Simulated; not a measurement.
# Effective band structure of TaAl₃

TaAl₃ (space group I4/mmm, No. 139), with a = 3.841 Å and c = 8.540 Å. The primitive cell is four times as large as that of a simpler lattice with one atom a cell, if the elements that take turns on its sites are counted as one. Each dot is a state; its area is the share of a small-cell state that it holds at that k. Calculated with the r²SCAN functional (a plane-wave cutoff of 500 eV and 12 × 12 × 12 k-points). Zero is the Fermi level. Labels are those of the small cell's zone, taken as ideal and cubic; the true cell is far from cubic, so points that a cubic lattice makes alike can differ here.

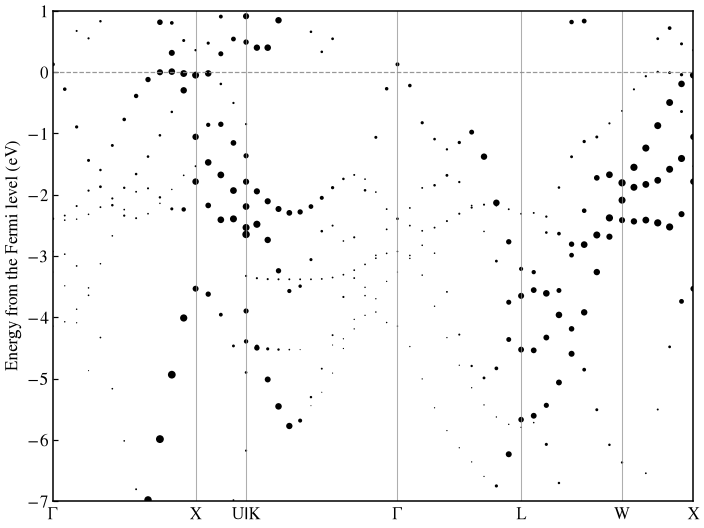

Between −5.0 eV and the Fermi level, 1 % of the weight lies in levels that hold at least 0.8 of a state (levels at one energy counted together), and 40 % in levels under half. Parts of the simple lattice's bands survive, others are split by the order. Deeper bands aren't counted, and may be mixed less or more.

**Why are some of the bands faint?** The true cell is four times as large, so four wave vectors of the small cell fold onto one, and the order mixes their states. A state's shares over them add up to one. A state that is faint here has its weight at the others.

The run has no spin–orbit coupling, which matters for Ta.

Measured cost: 17 s on 4 threads of Intel Xeon Platinum 8488C (Sapphire Rapids), shared host (SCF, states at listed k-points, bands and DOS, r2SCAN, TaAl3, 4 atoms, k-mesh 12×12×12, cutoff 500 eV, dense mesh 18×18×18).
